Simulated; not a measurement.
# CH₅Al₂FOS: single points with varied inputs

Aim: run CH₅Al₂FOS under a spread of inputs, and see what each costs and gives.

Method: the settings change from run to run; program: unnamed code, Gaussian basis.

### 1 The molecule

The structure was relaxed beforehand with PBE0-D4 in a triple-zeta def2 set.

SMILES `[OH][AlH][Al]([F])[CH2]S`, 11 atoms, charge 0, spin multiplicity 1.

Atoms are counted from 1 here; the program's logs count them from 0.

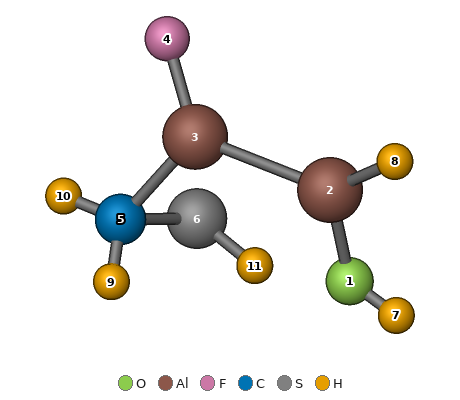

The structure; oxygen green, aluminium brown, fluorine pink, carbon blue, sulfur grey, hydrogen amber; atoms are numbered from 1 in the order of the file.

Geometry (Å):

```mol
CH5Al2FOS
  3D, bonds by distance, orders not assigned

 11 10  0  0  0  0  0  0  0  0999 V2000
   -1.4611   -1.2644    1.1238 O   0  0
   -0.1652   -1.9749    0.2483 Al  0  0
    1.0383   -0.0320   -0.8848 Al  0  0
    1.8722   -0.0956   -2.3204 F   0  0
    0.8760    1.7160   -0.0285 C   0  0
   -0.8184    1.6413   -0.7709 S   0  0
   -2.0758   -1.7618    1.6629 H   0  0
   -0.0104   -3.5582    0.3386 H   0  0
    0.8141    1.9070    1.0390 H   0  0
    1.3732    2.5460   -0.5314 H   0  0
   -1.3776    0.8196    0.1440 H   0  0
  1  2  8  0
  2  3  8  0
  3  4  8  0
  3  5  8  0
  5  6  8  0
  1  7  8  0
  2  8  8  0
  5  9  8  0
  5 10  8  0
  6 11  8  0
M  END
```

### 2 B3LYP/6-31G*

This run has finite nuclei.

Contents of in.yaml:

```yaml
crystal:
  periodic: [false, false, false]
  atoms:
    - {symbol: O, position_ang: [-1.461075, -1.264447, 1.123828]}
    - {symbol: Al, position_ang: [-0.165225, -1.974857, 0.248265]}
    - {symbol: Al, position_ang: [1.038313, -0.031997, -0.884824]}
    - {symbol: F, position_ang: [1.872170, -0.095621, -2.320399]}
    - {symbol: C, position_ang: [0.876001, 1.716002, -0.028504]}
    - {symbol: S, position_ang: [-0.818388, 1.641336, -0.770891]}
    - {symbol: H, position_ang: [-2.075766, -1.761802, 1.662893]}
    - {symbol: H, position_ang: [-0.010427, -3.558243, 0.338626]}
    - {symbol: H, position_ang: [0.814086, 1.907047, 1.039039]}
    - {symbol: H, position_ang: [1.373196, 2.545960, -0.531388]}
    - {symbol: H, position_ang: [-1.377585, 0.819621, 0.143955]}
basis:
  gaussian: {orbitals: "6-31G*", nuclear_model: gaussian}
hamiltonian: {xc: {name: B3LYP}}
output: {forces: true}
```

Launch:

```bash
$ dft run in.yaml --threads 4 --pin off --events-out ev --progress --plain --max-ram 10444MiB
```

The log of the run (excerpt; [...] marks lines left out):

```text
Functional definition: B3LYP
  name "B3LYP"
  cite "Stephens, Devlin, Chabalowski & Frisch, J. Phys. Chem. 98, 11623 (1994) doi:10.1021/j100096a001"
  cite "Becke, Phys. Rev. A 38, 3098 (1988) doi:10.1103/PhysRevA.38.3098"
  cite "Lee, Yang & Parr, Phys. Rev. B 37, 785 (1988) doi:10.1103/PhysRevB.37.785"
  cite "Vosko, Wilk & Nusair, Can. J. Phys. 58, 1200 (1980) doi:10.1139/p80-159"
[...]
1051 factors; integrals over basis functions are off by at most 7.3e-4 eV
[...]
mean field -29915.02369815 eV, -1099.3568437756 hartree, gradient 8.1e-5 eV, S^2 0.000000; 0 other end points of the search recorded, 0 dependent functions left out
[...]
reference -29915.02400995 eV, -1099.3568552340 hartree; 35, 35 occupied and 77, 77 virtual orbitals, 1051 factors
Total energy: -29915.02400995 eV, -1099.3568552340 hartree
Atom 0 at    -1.461075    -1.264447     1.123828 Å, force    -0.029557     0.463065    -0.046677 eV/Å
Atom 1 at    -0.165225    -1.974857     0.248265 Å, force     0.329515    -0.141018    -0.240341 eV/Å
Atom 2 at     1.038313    -0.031997    -0.884824 Å, force     0.082998    -0.262567     0.240891 eV/Å
Atom 3 at     1.872170    -0.095621    -2.320399 Å, force     0.176705    -0.036871    -0.316071 eV/Å
Atom 4 at     0.876001     1.716002    -0.028504 Å, force     0.382461     0.045004     0.162371 eV/Å
Atom 5 at    -0.818388     1.641336    -0.770891 Å, force    -0.680305     0.201125    -0.300892 eV/Å
Atom 6 at    -2.075766    -1.761802     1.662893 Å, force    -0.297628    -0.271402     0.251139 eV/Å
Atom 7 at    -0.010427    -3.558243     0.338626 Å, force     0.015624    -0.077877     0.013993 eV/Å
Atom 8 at     0.814086     1.907047     1.039039 Å, force     0.038422     0.034274     0.124360 eV/Å
Atom 9 at     1.373196     2.545960    -0.531388 Å, force     0.087716     0.064364    -0.005180 eV/Å
Atom 10 at    -1.377585     0.819621     0.143955 Å, force    -0.105952    -0.018098     0.116406 eV/Å
Dipole moment:    -0.256771    -0.091847     0.583354 e Å
```

Wall time 1.2 s (4 threads of Intel Xeon Platinum 8488C, shared host); peak memory 0.26 GiB.

Largest force 0.771 eV/Å, dipole 3.09 D.

### 3 RPA/def2-mTZVP

Set apart from the defaults: multiplicity 3, restricted open-shell orbitals, a point charge of 2.00 e beside it.

Changes to in.yaml since step 2:

```diff
@@ -15,4 +15,5 @@
 basis:
-  gaussian: {orbitals: "6-31G*", nuclear_model: gaussian}
-hamiltonian: {xc: {name: B3LYP}}
-output: {forces: true}
+  gaussian: {orbitals: def2-mTZVP, point_charges: [{charge: 2.00, position_ang: [6.007, 0.422, -0.788]}]}
+magnetization: {spin_polarized: false, initial_magnetization: 2}
+hamiltonian: {xc: {name: HF}}
+correlation: {method: rpa}
```

Same command.

The log of the run (excerpt; [...] marks lines left out):

```text
Functional definition: HF
  name "HF"
  cite "Fock, Z. Phys. 61, 126 (1930) doi:10.1007/BF01340294"
  parent pbe
[...]
1290 factors; integrals over basis functions are off by at most 1.2e-3 eV
[...]
mean field -29838.95517062 eV, -1096.5613769499 hartree, gradient 1.5e-6 eV, S^2 2.000000; 7 other end points of the search recorded, 0 dependent functions left out
[...]
18 core orbitals not correlated: weight in the atoms' cores, before any rotation towards them, 1.000 or more for the frozen orbitals, at most 0.000 for the correlated occupied ones
reference -29838.95517062 eV, -1096.5613769499 hartree; 18, 16 occupied and 107, 109 virtual orbitals, 1290 factors
Total energy: -29862.36062088 eV, -1097.4215113823 hartree
```

Run time: 11 s. Hardware: 4 threads of Intel Xeon Platinum 8488C, shared host; peak memory 0.45 GiB.

### 4 PBE/x2c-TZVPPall

Options: charge +1, multiplicity 2, a grid of angular degree 11, D3(BJ) dispersion.

Changes to in.yaml since step 3:

```diff
@@ -15,5 +15,6 @@
 basis:
-  gaussian: {orbitals: def2-mTZVP, point_charges: [{charge: 2.00, position_ang: [6.007, 0.422, -0.788]}]}
-magnetization: {spin_polarized: false, initial_magnetization: 2}
-hamiltonian: {xc: {name: HF}}
-correlation: {method: rpa}
+  gaussian: {orbitals: x2c-TZVPPall, final_grid: {core_spheres: 5, valence_spheres: 4, degree: 11}}
+total_charge: 1
+magnetization: {spin_polarized: true, initial_magnetization: 1}
+hamiltonian: {xc: {name: PBE}, dispersion: d3bj}
+output: {forces: true}
```

Same command.

The log of the run (excerpt; [...] marks lines left out):

```text
Functional definition: PBE
  name "PBE"
  cite "Perdew, Burke & Ernzerhof, Phys. Rev. Lett. 77, 3865 (1996) doi:10.1103/PhysRevLett.77.3865"
  parent pbe
[...]
1608 factors; their error is unknown
[...]
mean field -29949.89634647 eV, -1100.6383899639 hartree, gradient 4.1e-5 eV, S^2 0.755835; 5 other end points of the search recorded, 0 dependent functions left out
[...]
reference -29949.89638776 eV, -1100.6383914812 hartree; 35, 34 occupied and 254, 255 virtual orbitals, 1608 factors
Total energy: -29950.16440227 eV, -1100.6482408328 hartree
Relativity: scalar
Atom 0 at    -1.461075    -1.264447     1.123828 Å, force     1.008273     0.383181    -0.798049 eV/Å
Atom 1 at    -0.165225    -1.974857     0.248265 Å, force    -0.626219    -0.536824     0.860209 eV/Å
Atom 2 at     1.038313    -0.031997    -0.884824 Å, force     0.838210    -0.354530    -1.016563 eV/Å
Atom 3 at     1.872170    -0.095621    -2.320399 Å, force    -0.275546    -0.074272     0.218441 eV/Å
Atom 4 at     0.876001     1.716002    -0.028504 Å, force    -1.619121     1.206888     0.541871 eV/Å
Atom 5 at    -0.818388     1.641336    -0.770891 Å, force     0.625274     0.454577    -0.348895 eV/Å
Atom 6 at    -2.075766    -1.761802     1.662893 Å, force    -0.590682    -0.233095     0.391574 eV/Å
Atom 7 at    -0.010427    -3.558243     0.338626 Å, force     0.253599    -0.076692    -0.197191 eV/Å
Atom 8 at     0.814086     1.907047     1.039039 Å, force     0.219095    -0.422534     0.343052 eV/Å
Atom 9 at     1.373196     2.545960    -0.531388 Å, force     0.491100    -0.209064    -0.412693 eV/Å
Atom 10 at    -1.377585     0.819621     0.143955 Å, force    -0.323983    -0.137635     0.418246 eV/Å
Dipole moment:    -0.206743    -0.170454     0.694762 e Å
```

Run time: 11 s. Hardware: 4 threads of Intel Xeon Platinum 8488C, shared host; peak memory 1 GiB.

Largest force 2.091 eV/Å, ⟨S²⟩ 0.756.

### 5 BHLYP/cc-pVTZ-DK

Options: charge +1, multiplicity 2, atoms shaken by 0.08 Å.

Contents of in.yaml:

```yaml
crystal:
  periodic: [false, false, false]
  atoms:
    - {symbol: O, position_ang: [-1.406021, -1.370170, 1.029805]}
    - {symbol: Al, position_ang: [-0.189369, -1.925981, 0.340814]}
    - {symbol: Al, position_ang: [1.022348, -0.159691, -0.960187]}
    - {symbol: F, position_ang: [1.927671, -0.151693, -2.300709]}
    - {symbol: C, position_ang: [0.956125, 1.694305, -0.100944]}
    - {symbol: S, position_ang: [-0.888368, 1.784724, -0.753710]}
    - {symbol: H, position_ang: [-1.965488, -1.813428, 1.629907]}
    - {symbol: H, position_ang: [0.069801, -3.455283, 0.308481]}
    - {symbol: H, position_ang: [0.926917, 1.749514, 0.966324]}
    - {symbol: H, position_ang: [1.417864, 2.303106, -0.331192]}
    - {symbol: H, position_ang: [-1.392735, 0.679397, 0.164717]}
basis:
  gaussian: {orbitals: cc-pVTZ-DK}
total_charge: 1
magnetization: {spin_polarized: true, initial_magnetization: 1}
hamiltonian: {xc: {name: BHLYP}}
```

Same command.

The log of the run:

```text
Functional definition: BHLYP
  name "BHLYP"
  cite "Becke, J. Chem. Phys. 98, 1372 (1993) doi:10.1063/1.464304"
  cite "Becke, Phys. Rev. A 38, 3098 (1988) doi:10.1103/PhysRevA.38.3098"
  cite "Lee, Yang & Parr, Phys. Rev. B 37, 785 (1988) doi:10.1103/PhysRevB.37.785"
  parameter a = 0.5
  exchange = (1 - a)*b88_x + a*exact_x
  correlation = lyp_c
1807 factors; their error is unknown
mean field evaluation 1: about -29940.5386 eV, gradient 7.4e1 eV
mean field evaluation 2: about -29919.1661 eV, gradient 1.0e2 eV
mean field evaluation 4: about -29960.1584 eV, gradient 3.7e0 eV
mean field evaluation 8: about -29960.4889 eV, gradient 1.2e0 eV
mean field evaluation 16: about -29960.9765 eV, gradient 7.3e-4 eV
mean field -29960.97647473 eV, -1101.0455771671 hartree, gradient 3.0e-5 eV, S^2 0.773226; 2 other end points of the search recorded, 0 dependent functions left out
reference -29960.97668298 eV, -1101.0455848201 hartree; 35, 34 occupied and 227, 228 virtual orbitals, 1807 factors
Total energy: -29960.97668298 eV, -1101.0455848201 hartree
Relativity: scalar
```

It took 13 s on 4 threads of Intel Xeon Platinum 8488C, shared host; peak memory 1.2 GiB.

⟨S²⟩ 0.773.

### 6 rPW86-PBE/cc-pVTZ

This run has multiplicity 3, restricted open-shell orbitals, atoms shaken by 0.08 Å, high accuracy.

Contents of in.yaml:

```yaml
crystal:
  periodic: [false, false, false]
  atoms:
    - {symbol: O, position_ang: [-1.460445, -1.393796, 0.989194]}
    - {symbol: Al, position_ang: [-0.165429, -1.911121, 0.215977]}
    - {symbol: Al, position_ang: [1.064923, 0.047101, -0.807863]}
    - {symbol: F, position_ang: [1.844895, -0.151415, -2.527358]}
    - {symbol: C, position_ang: [0.856671, 1.681984, -0.018663]}
    - {symbol: S, position_ang: [-0.832369, 1.654665, -0.744731]}
    - {symbol: H, position_ang: [-1.984129, -1.789908, 1.522807]}
    - {symbol: H, position_ang: [0.023614, -3.519193, 0.298812]}
    - {symbol: H, position_ang: [0.806447, 1.781243, 1.066041]}
    - {symbol: H, position_ang: [1.287501, 2.546901, -0.419605]}
    - {symbol: H, position_ang: [-1.081028, 0.856283, 0.169914]}
basis:
  gaussian: {orbitals: cc-pVTZ}
magnetization: {spin_polarized: false, initial_magnetization: 2}
hamiltonian: {xc: {name: rPW86-PBE}}
accuracy: high
```

Launched as before.

The log of the run:

```text
Functional definition: rPW86-PBE
  name "rPW86-PBE"
  cite "Murray, Lee & Langreth, J. Chem. Theory Comput. 5, 2754 (2009) doi:10.1021/ct900365q"
  cite "Perdew, Burke & Ernzerhof, Phys. Rev. Lett. 77, 3865 (1996) doi:10.1103/PhysRevLett.77.3865"
  parent pbe
  exchange = rpw86_x
  correlation = pbe_c
4628 factors; integrals over basis functions are off by at most 2.2e-8 eV
mean field evaluation 1: about -29921.5101 eV, gradient 1.1e2 eV
mean field evaluation 2: about -29921.5012 eV, gradient 1.1e2 eV
mean field evaluation 4: about -29941.1701 eV, gradient 4.6e1 eV
mean field evaluation 8: about -29948.2329 eV, gradient 8.3e0 eV
mean field evaluation 16: about -29945.6835 eV, gradient 1.7e1 eV
mean field evaluation 32: about -29946.1027 eV, gradient 1.1e1 eV
mean field evaluation 64: about -29916.2430 eV, gradient 1.0e2 eV
mean field -29948.50852421 eV, -1100.5873884367 hartree, gradient 2.7e-8 eV, S^2 2.000000; 8 other end points of the search recorded, 0 dependent functions left out
reference -29948.50854085 eV, -1100.5873890482 hartree; 36, 34 occupied and 226, 228 virtual orbitals, 4628 factors
Total energy: -29948.50854085 eV, -1100.5873890482 hartree
```

It took 30 s on 4 threads of Intel Xeon Platinum 8488C, shared host; peak memory 2.5 GiB.

[end of part 1 of 2]
